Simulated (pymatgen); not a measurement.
# BaZn₅: X-ray and neutron lines compared

BaZn₅ (space group Cmcm, No. 63), with a = 10.794 Å, b = 8.285 Å and c = 5.310 Å (computed by DFT). Both patterns were computed from this one structure by kinematic theory, for Co Kα radiation (1.7903 Å) and neutrons of 1.622 Å (nuclear scattering alone). The axis Q = 4π sin θ/λ doesn’t depend on the wavelength, so lines of the same planes stand at the same place.

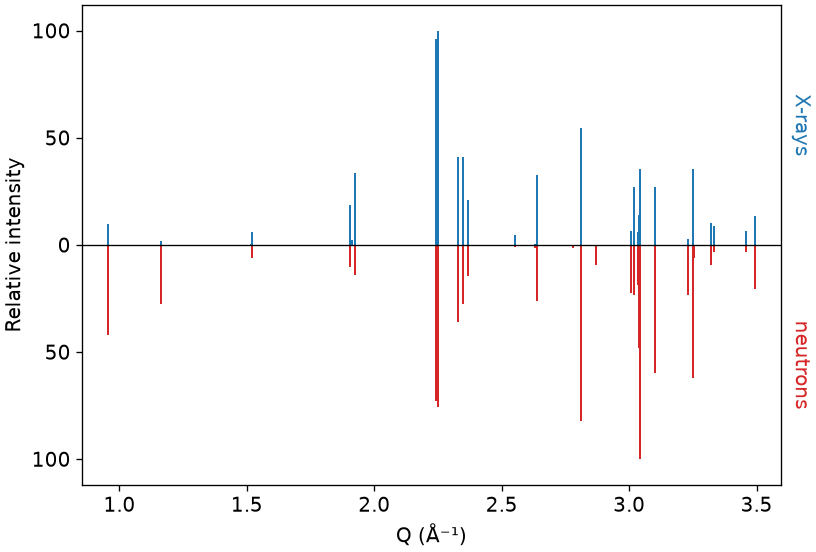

In the range that both cover, (221) (d = 2.794 Å) is the strongest line with X-rays and (222) (d = 2.065 Å) with neutrons. (222) goes from 36 % with X-rays to 100 % with neutrons. X-rays scatter from electrons, so Ba with 56 of them outweighs Zn with 30, and the atoms' scattering falls off towards high Q. Neutrons scatter from nuclei, without such a fall-off, and with scattering lengths that have nothing to do with the number of electrons: 5.1 fm for Ba and 5.7 fm for Zn. The X-ray pattern was computed with B factors of 0.7 to 0.8 Å², the neutron pattern with B factors of 0.9 to 1.0 Å². Both patterns are scaled to their strongest line in the range shown; lines under about 1 % are missing. Whether BaZn₅ takes this structure at room conditions isn't tested here.

Wall times of the underlying runs (pymatgen, BaZn5), all on 1 thread of Arm Neoverse V1, shared host:

| run | wall time |
| --- | --- |
| X-ray powder pattern | 1.5 s |
| neutron powder pattern | 1.6 s |
